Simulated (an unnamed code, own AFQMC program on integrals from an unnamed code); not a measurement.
**HBrF (doublet): quantum Monte Carlo beside coupled cluster at distance Br1–H2 along a hydrogen transfer = 1.546 Å, cc-pVTZ**

How near does AFQMC come to the top of the ladder for HBrF (doublet)?

Method: cc-pVTZ, frozen cores; program: unnamed code, Gaussian basis, and an in-house AFQMC program on its integrals; all values are calculated.

Plan: CCSD(T) on UHF; PBE (unrestricted); r2SCAN (unrestricted); CCSDT(Q) on UHF; PBE0 (unrestricted); B3LYP (unrestricted); wB97M-V (unrestricted); B2PLYP (unrestricted); Phaseless AFQMC, CISD trial on UHF.

### 1 The geometry

The geometry derives from fragments relaxed apart (PBE0/def2-TZVP) and kept rigid, so it is no stationary point. A hydrogen atom is moved between rigid fragments. No spin-orbit coupling is included. The filled d shell of Br may be among the frozen orbitals whatever the setting's name suggests; the logs give the count.

3 atoms, charge 0, spin multiplicity 2.

Atoms are counted from 1 here; the program's logs count them from 0.

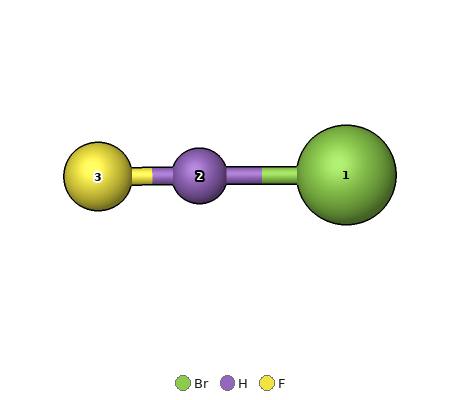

The geometry (bromine green, hydrogen purple, fluorine yellow); atoms are numbered from 1 in the order of the file.

Geometry (Å):

```xyz
3

Br    0.0000    0.0000   -1.3867
H     0.0000    0.0000    0.1593
F     0.0000    0.0000    1.2273
```

### 2 CCSD(T) on UHF

Contents of in.yaml:

```yaml
crystal:
  periodic: [false, false, false]
  atoms:
    - {symbol: Br, position_ang: [0.000000, 0.000000, -1.386667]}
    - {symbol: H, position_ang: [0.000000, 0.000000, 0.159333]}
    - {symbol: F, position_ang: [0.000000, 0.000000, 1.227333]}
basis:
  gaussian: {orbitals: cc-pVTZ}
magnetization: {spin_polarized: true, initial_magnetization: 1}
correlation: {method: ccsd_t, electrons: outside_noble_gas, hamiltonian_folder: ham}
```

The run is started by

```
dft run in.yaml --threads 1 --pin off --events-out ev --progress --plain --max-ram 24576MiB --backend cuda --devices 0, --max-vram 18GiB
```

What it wrote:

```text
Functional definition: HF
  name "HF"
  cite "Fock, Z. Phys. 61, 126 (1930) doi:10.1007/BF01340294"
  parent pbe
  exchange = exact_x
  correlation = 0
550 factors; integrals over basis functions are off by at most 1.4e-3 eV
mean field evaluation 1: about -72718.5897 eV, gradient 2.3e1 eV
mean field evaluation 2: about -72718.5924 eV, gradient 2.3e1 eV
mean field evaluation 4: about -72720.6741 eV, gradient 1.7e0 eV
mean field evaluation 8: about -72720.7060 eV, gradient 2.2e-3 eV
mean field evaluation 16: about -72720.7023 eV, gradient 2.7e-1 eV
mean field evaluation 32: about -72720.7060 eV, gradient 1.6e-6 eV
mean field evaluation 64: about -72720.6826 eV, gradient 1.8e0 eV
mean field evaluation 96: about -72720.7060 eV, gradient 4.7e-3 eV
mean field evaluation 128: about -72718.9762 eV, gradient 1.0e-3 eV
mean field -72720.70602222 eV, -2672.4366544517 hartree, gradient 7.3e-6 eV, S^2 0.759259; 9 other end points of the search recorded, 0 dependent functions left out
determinant -72720.70602222 eV, -2672.4366544517 hartree, with singles and doubles -72732.69860901 eV, -2672.8773738874 hartree
determinant -72720.54438676 eV, -2672.4307144581 hartree, with singles and doubles -72732.62213540 eV, -2672.8745635340 hartree
determinant -72718.97624191 eV, -2672.3730861977 hartree, with singles and doubles -72730.00208550 eV, -2672.7782784759 hartree
determinant -72720.70602222 eV, -2672.4366544517 hartree, with singles and doubles -72732.70596171 eV, -2672.8776440940 hartree
determinant -72720.54438676 eV, -2672.4307144581 hartree, with singles and doubles -72732.62523530 eV, -2672.8746774531 hartree
15 core orbitals not correlated: weight in the atoms' cores, before any rotation towards them, 1.000 or more for the frozen orbitals, at most 0.000 for the correlated occupied ones
reference -72720.70602222 eV, -2672.4366544517 hartree; 8, 7 occupied and 64, 65 virtual orbitals, 550 factors
second order -11.51056891 eV of doubles, -0.00000000 eV of singles
cycle   1  -11.99994137 eV  change   -1.9e-6 eV  update   1.8e-6
perturbative correction -0.36180361 eV, -0.0132960373 hartree
Total energy: -72733.06776720 eV, -2672.8909402004 hartree
```

Run time: 6 s. Hardware: 1 × NVIDIA H100 80GB HBM3 with 1 thread of AMD EPYC 7R13 (Zen 3), shared host; peak host memory 1.7 GiB.

From the report: ⟨S²⟩ of the determinant 0.759 (pure doublet: 0.75); correlation -12.3617 eV; T1 0.015; largest double amplitude 0.04.

This run also writes the integrals to the folder ham.

### 3 PBE (unrestricted)

in.yaml: that of step 2 with these lines changed.

```diff
@@ -9,2 +9,3 @@
 magnetization: {spin_polarized: true, initial_magnetization: 1}
-correlation: {method: ccsd_t, electrons: outside_noble_gas, hamiltonian_folder: ham}
+hamiltonian: {xc: {name: PBE}}
+output: {orbitals: {seedname: orbitals}}
```

The run is started by

```
dft run in.yaml --threads 1 --pin off --events-out ev --progress --plain --max-ram 8192MiB --backend cpu
```

What it wrote:

```text
Functional definition: PBE
  name "PBE"
  cite "Perdew, Burke & Ernzerhof, Phys. Rev. Lett. 77, 3865 (1996) doi:10.1103/PhysRevLett.77.3865"
  parent pbe
  parameter kappa = 0.804
  parameter beta = 0.06672455060314922
  exchange = pbe_x(kappa = kappa, mu = beta*pi^2/3)
  correlation = pbe_c(beta = beta)
580 factors; their error is unknown
mean field evaluation 1: about -72763.2710 eV, gradient 3.2e1 eV
mean field evaluation 2: about -72728.7780 eV, gradient 1.0e2 eV
mean field evaluation 4: about -72760.6947 eV, gradient 3.2e1 eV
mean field evaluation 8: about -72766.6393 eV, gradient 5.9e-1 eV
mean field evaluation 16: about -72766.6281 eV, gradient 8.1e-5 eV
mean field evaluation 32: about -72766.1033 eV, gradient 8.6e-1 eV
mean field evaluation 64: about -72766.5096 eV, gradient 2.5e-5 eV
mean field evaluation 96: about -72766.6194 eV, gradient 7.3e-1 eV
mean field -72766.62810293 eV, -2674.1242597908 hartree, gradient 3.1e-6 eV, S^2 0.751814; 10 other end points of the search recorded, 0 dependent functions left out
reference -72766.62812281 eV, -2674.1242605212 hartree; 23, 22 occupied and 64, 65 virtual orbitals, 580 factors
Total energy: -72766.62812281 eV, -2674.1242605212 hartree
```

Run time: 9.5 s. Hardware: 1 thread of AMD EPYC 7R13 (Zen 3), shared host; peak memory 1.7 GiB.

From the report: ⟨S²⟩ of the determinant 0.752 (pure doublet: 0.75).

### 4 r2SCAN (unrestricted)

in.yaml: that of step 3 with these lines changed.

```diff
@@ -9,3 +9,2 @@
 magnetization: {spin_polarized: true, initial_magnetization: 1}
-hamiltonian: {xc: {name: PBE}}
-output: {orbitals: {seedname: orbitals}}
+hamiltonian: {xc: {name: r2SCAN}}
```

The command is unchanged.

What it wrote:

```text
Functional definition: r2SCAN
  name "r2SCAN"
  cite "Furness, Kaplan, Ning, Perdew & Sun, J. Phys. Chem. Lett. 11, 8208 (2020) doi:10.1021/acs.jpclett.0c02405"
  cite "Furness, Kaplan, Ning, Perdew & Sun, J. Phys. Chem. Lett. 11, 9248 (2020) doi:10.1021/acs.jpclett.0c03077"
  parent r2scan
  parameter k0 = 0.174
  parameter k1 = 0.065
  parameter a1 = 4.9479
  exchange = r2scan_x(k0 = k0, k1 = k1, a1 = a1)
  correlation = r2scan_c
580 factors; their error is unknown
mean field evaluation 1: about -72775.0044 eV, gradient 3.0e1 eV
mean field evaluation 2: about -72747.3856 eV, gradient 8.9e1 eV
mean field evaluation 4: about -72771.4373 eV, gradient 3.4e1 eV
mean field evaluation 8: about -72778.0552 eV, gradient 1.0e0 eV
mean field evaluation 16: about -72778.0444 eV, gradient 2.5e-3 eV
mean field evaluation 32: about -72778.0666 eV, gradient 6.6e-3 eV
mean field evaluation 64: about -72778.0444 eV, gradient 2.6e-5 eV
mean field evaluation 96: about -72778.0444 eV, gradient 1.4e-3 eV
mean field evaluation 128: about -72777.6666 eV, gradient 9.3e0 eV
mean field -72778.06659366 eV, -2674.5446165716 hartree, gradient 8.9e-6 eV, S^2 0.754910; 13 other end points of the search recorded, 0 dependent functions left out
reference -72778.06660001 eV, -2674.5446168050 hartree; 23, 22 occupied and 64, 65 virtual orbitals, 580 factors
Total energy: -72778.06660001 eV, -2674.5446168050 hartree
```

It took 25 s on 1 thread of AMD EPYC 7R13 (Zen 3), shared host; peak memory 1.7 GiB.

From the report: ⟨S²⟩ of the determinant 0.755 (pure doublet: 0.75).

### 5 CCSDT(Q) on UHF

in.yaml: that of step 4 with these lines changed.

```diff
@@ -9,2 +9,2 @@
 magnetization: {spin_polarized: true, initial_magnetization: 1}
-hamiltonian: {xc: {name: r2SCAN}}
+correlation: {method: ccsdt_q, electrons: outside_noble_gas}
```

The run is started by

```
dft run in.yaml --threads 1 --pin off --events-out ev --progress --plain --max-ram 24576MiB --backend cuda --devices 0, --max-vram 18GiB
```

What it wrote:

```text
Functional definition: HF
  name "HF"
  cite "Fock, Z. Phys. 61, 126 (1930) doi:10.1007/BF01340294"
  parent pbe
  exchange = exact_x
  correlation = 0
984 factors; integrals over basis functions are off by at most 2.0e-7 eV
mean field evaluation 1: about -72718.5879 eV, gradient 2.3e1 eV
mean field evaluation 2: about -72718.5919 eV, gradient 2.3e1 eV
mean field evaluation 4: about -72720.6741 eV, gradient 1.7e0 eV
mean field evaluation 8: about -72720.7061 eV, gradient 2.1e-3 eV
mean field evaluation 16: about -72720.7004 eV, gradient 2.7e-1 eV
mean field evaluation 32: about -72720.7061 eV, gradient 1.1e-6 eV
mean field evaluation 64: about -72720.7057 eV, gradient 1.9e-1 eV
mean field evaluation 96: about -72720.7061 eV, gradient 3.6e-4 eV
mean field evaluation 128: about -72720.5444 eV, gradient 1.7e-6 eV
mean field -72720.70605324 eV, -2672.4366555915 hartree, gradient 7.3e-6 eV, S^2 0.759259; 8 other end points of the search recorded, 0 dependent functions left out
determinant -72720.70605324 eV, -2672.4366555915 hartree, with singles and doubles -72732.69868506 eV, -2672.8773766821 hartree
determinant -72720.54442545 eV, -2672.4307158800 hartree, with singles and doubles -72732.62222388 eV, -2672.8745667857 hartree
determinant -72718.97627217 eV, -2672.3730873096 hartree, with singles and doubles -72730.00215602 eV, -2672.7782810678 hartree
determinant -72720.70605324 eV, -2672.4366555915 hartree, with singles and doubles -72732.70600589 eV, -2672.8776457177 hartree
determinant -72720.54442545 eV, -2672.4307158800 hartree, with singles and doubles -72732.62528959 eV, -2672.8746794484 hartree
15 core orbitals not correlated: weight in the atoms' cores, before any rotation towards them, 1.000 or more for the frozen orbitals, at most 0.000 for the correlated occupied ones
reference -72720.70605324 eV, -2672.4366555915 hartree; 8, 7 occupied and 64, 65 virtual orbitals, 984 factors
second order -11.51061799 eV of doubles, -0.00000000 eV of singles
cycle   1  -11.71346691 eV  change   -2.0e-1 eV  update   7.8e-2
cycle   2  -12.14185981 eV  change   -4.3e-1 eV  update   3.7e-2
cycle   3  -12.38275349 eV  change   -2.4e-1 eV  update   2.0e-2
cycle   4  -12.38566336 eV  change   -2.9e-3 eV  update   8.4e-3
cycle   5  -12.36591830 eV  change    2.0e-2 eV  update   8.9e-3
cycle   6  -12.36716117 eV  change   -1.2e-3 eV  update   6.3e-3
cycle   7  -12.38097748 eV  change   -1.4e-2 eV  update   4.3e-3
cycle   8  -12.38222301 eV  change   -1.2e-3 eV  update   2.1e-3
cycle   9  -12.37985180 eV  change    2.4e-3 eV  update   6.1e-4
cycle  10  -12.38088090 eV  change   -1.0e-3 eV  update   3.6e-4
cycle  11  -12.37997081 eV  change    9.1e-4 eV  update   1.7e-4
cycle  12  -12.37992708 eV  change    4.4e-5 eV  update   7.6e-5
cycle  13  -12.37995640 eV  change   -2.9e-5 eV  update   4.5e-5
cycle  14  -12.37992677 eV  change    3.0e-5 eV  update   2.0e-5
cycle  15  -12.37992878 eV  change   -2.0e-6 eV  update   9.6e-6
cycle  16  -12.37993284 eV  change   -4.1e-6 eV  update   4.5e-6
cycle  17  -12.37993344 eV  change   -6.0e-7 eV  update   2.3e-6
cycle  18  -12.37993269 eV  change    7.5e-7 eV  update   9.5e-7
perturbative correction -0.01451166 eV, -0.0005332936 hartree
Total energy: -72733.10049758 eV, -2672.8921430200 hartree
```

Run time: 29 s. Hardware: 1 × NVIDIA H100 80GB HBM3 with 1 thread of AMD EPYC 7R13 (Zen 3), shared host; peak host memory 1.7 GiB.

From the report: ⟨S²⟩ of the determinant 0.759 (pure doublet: 0.75); correlation -12.3944 eV; T1 0.017; largest double amplitude 0.04.

[end of part 1 of 2]
